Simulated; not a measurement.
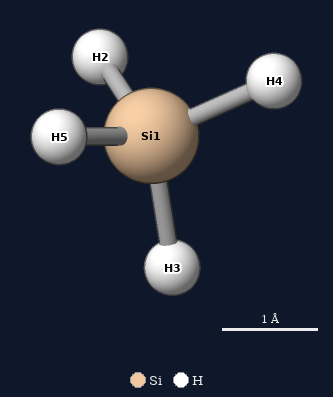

**Figure 1.** The starting structure (ball-and-stick view, seen at a tilt; atoms are numbered from 1 in the order of the input). Bond lengths as drawn: H–Si 1.48 to 1.49 Å.

**Geometry relaxation, with input and output: SiH4**

- system: SiH4
- method: RKS PBE0-D4/def2-TZVP

Figures and captions count atoms from 1; the log counts them from 0 in places.

**Input file**
```yaml
crystal:
  periodic: [false, false, false]
  atoms:
    - {symbol: Si, position_ang: [2.596649, -0.686574, 0.169331]}
    - {symbol: H, position_ang: [1.792448, 0.366569, -0.502335]}
    - {symbol: H, position_ang: [1.693963, -1.751372, 0.673894]}
    - {symbol: H, position_ang: [3.551741, -1.268361, -0.807527]}
    - {symbol: H, position_ang: [3.341379, -0.084517, 1.303882]}
basis:
  gaussian: {orbitals: def2-TZVP}
hamiltonian: {xc: pbe0, dispersion: d4}
relax: {f_tol: 0.005, max_steps: 200}
```

Command:
```bash
dft run in.yaml --threads 4 --pin off --events-out ev --progress --plain --max-ram 46080MiB --backend cpu
```

**What the program printed**
```
Functional definition: PBE0
  name "PBE0"
  cite "Adamo & Barone, J. Chem. Phys. 110, 6158 (1999) doi:10.1063/1.478522"
  cite "Perdew, Burke & Ernzerhof, Phys. Rev. Lett. 77, 3865 (1996) doi:10.1103/PhysRevLett.77.3865"
  parent pbe
  parameter a = 0.25
  parameter kappa = 0.804
  parameter beta = 0.06672455060314922
  exchange = (1 - a)*pbe_x(kappa = kappa, mu = beta*pi^2/3) + a*exact_x
  correlation = pbe_c(beta = beta)
444 factors; their error is unknown
mean field evaluation 1: about -7938.7878 eV, gradient 8.5e0 eV
mean field evaluation 2: about -7939.0065 eV, gradient 3.9e0 eV
mean field evaluation 4: about -7939.0510 eV, gradient 7.9e-2 eV
mean field evaluation 8: about -7939.0853 eV, gradient 4.3e-4 eV
mean field -7939.08526729 eV, -291.7560022676 hartree, gradient 8.1e-5 eV, S^2 0.000000; 0 other end points of the search recorded, 0 dependent functions left out
the calculation of the forces begins
reference -7939.08529359 eV, -291.7560032341 hartree; 9, 9 occupied and 52, 52 virtual orbitals, 444 factors
relax step   1: F+E_penalty+E_count = -7939.11984894 eV  Δ(F+E_penalty+E_count) = +0.000e0 eV  max|allowed force component| = 3.295e-2 eV/Å  Δτ_max = 0.0000 Å  (17 SCF iters, accepted)
these checks for a lower state are left out or cut short: starts, cluster_reference, orbital_swaps, neighbouring_geometries, increment
444 factors; their error is unknown
mean field evaluation 16: about -7939.0854 eV, gradient 2.6e-5 eV
mean field -7939.08539327 eV, -291.7560068973 hartree, gradient 2.6e-5 eV, S^2 0.000000; 0 other end points of the search recorded, 0 dependent functions left out
the calculation of the forces begins
reference -7939.08541957 eV, -291.7560078639 hartree; 9, 9 occupied and 52, 52 virtual orbitals, 444 factors
relax step   2: F+E_penalty+E_count = -7939.11997476 eV  Δ(F+E_penalty+E_count) = -1.258e-4 eV  max|allowed force component| = 5.147e-3 eV/Å  Δτ_max = 0.0046 Å  (17 SCF iters, accepted)
these checks for a lower state are left out or cut short: starts, cluster_reference, orbital_swaps, neighbouring_geometries, increment
444 factors; their error is unknown
mean field -7939.08539749 eV, -291.7560070524 hartree, gradient 3.7e-5 eV, S^2 0.000000; 0 other end points of the search recorded, 0 dependent functions left out
the calculation of the forces begins
reference -7939.08542379 eV, -291.7560080189 hartree; 9, 9 occupied and 52, 52 virtual orbitals, 444 factors
relax step   3: F+E_penalty+E_count = -7939.11997844 eV  Δ(F+E_penalty+E_count) = -3.673e-6 eV  max|allowed force component| = 4.410e-3 eV/Å  Δτ_max = 0.0012 Å  (15 SCF iters, accepted)
```

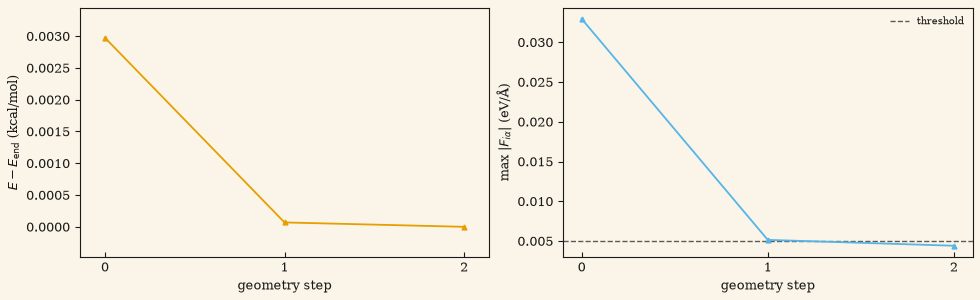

**Figure 2.** Progress of the relaxation, step by step (the first geometry is step 0 here and step 1 in the log). After 2 geometry steps the energy has fallen by next to nothing (0.0 kcal/mol). Largest force component: 0.033 eV/Å at the start, 0.0044 eV/Å at the end. No atom moves by more than 0.005 Å after the best rigid fit.

```
444 factors; their error is unknown
mean field -7939.08539749 eV, -291.7560070524 hartree, gradient 3.7e-5 eV, S^2 0.000000; 1 other end points of the search recorded, 0 dependent functions left out
the calculation of the forces begins
reference -7939.08542379 eV, -291.7560080189 hartree; 9, 9 occupied and 52, 52 virtual orbitals, 444 factors
Total energy: -7939.12000473 eV, -291.7572788452 hartree
Atom 0 at     2.595231    -0.684845     0.167442 Å, force     0.000041    -0.000104     0.000097 eV/Å
Atom 1 at     1.789833     0.366831    -0.502505 Å, force    -0.003094     0.004099    -0.002614 eV/Å
Atom 2 at     1.694392    -1.750264     0.674291 Å, force    -0.003488    -0.004119     0.001940 eV/Å
Atom 3 at     3.553811    -1.268231    -0.804311 Å, force     0.003678    -0.002254    -0.003834 eV/Å
Atom 4 at     3.342914    -0.087747     1.302328 Å, force     0.002863     0.002377     0.004410 eV/Å
Dipole moment:    -0.000005     0.000007    -0.000007 e Å
```

**Trajectory as extended XYZ (Å, eV, eV/Å), 3 frames, from step=1 to step=3**
```
5
Properties=species:S:1:pos:R:3:forces:R:3 step=1 energy=-7939.11985
Si    2.5966   -0.6866    0.1693   -0.0191   0.0329  -0.0327
H     1.7924    0.3666   -0.5023    0.0002  -0.0109   0.0086
H     1.6940   -1.7514    0.6739    0.0003  -0.0050   0.0079
H     3.5517   -1.2684   -0.8075    0.0094  -0.0028   0.0162
H     3.3414   -0.0845    1.3039    0.0092  -0.0143   0.0000
5
Properties=species:S:1:pos:R:3:forces:R:3 step=2 energy=-7939.11997
Si    2.5950   -0.6846    0.1671    0.0018   0.0018  -0.0008
H     1.7889    0.3675   -0.5029    0.0051  -0.0048   0.0026
H     1.6944   -1.7503    0.6745   -0.0029  -0.0019  -0.0003
H     3.5545   -1.2685   -0.8039   -0.0029   0.0012  -0.0026
H     3.3434   -0.0884    1.3023   -0.0012   0.0036   0.0011
5
Properties=species:S:1:pos:R:3:forces:R:3 step=3 energy=-7939.11998
Si    2.5952   -0.6848    0.1674    0.0000  -0.0001   0.0001
H     1.7898    0.3668   -0.5025   -0.0031   0.0041  -0.0026
H     1.6944   -1.7503    0.6743   -0.0035  -0.0041   0.0019
H     3.5538   -1.2682   -0.8043    0.0037  -0.0023  -0.0038
H     3.3429   -0.0877    1.3023    0.0029   0.0024   0.0044
```

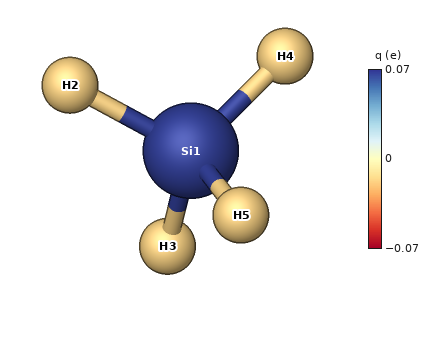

**Figure 3.** Mulliken charges, as the colour of each atom (ball-and-stick view, seen at a tilt; atoms are numbered from 1 in the order of the input; Mulliken charges depend strongly on the basis). By element: Si +0.07 and H −0.02 e.

**Summary**

```csv
quantity,value
outcome,converged
total energy,−7939.1200 eV
mean-field energy,−7939.0854 eV
dispersion energy,−0.0346 eV
SCF solution under orbital rotations,stable
largest force (length of the vector) at the end,0.006 eV/Å
dipole moment,0.00 D
hardware,"4 CPU threads, shared host"
wall time,0.7 s (CPU time 2 s)
peak memory,1.2 GiB
```

Hardware: 4 threads of AMD EPYC 7R13. The machine was shared, and the program was a development build.
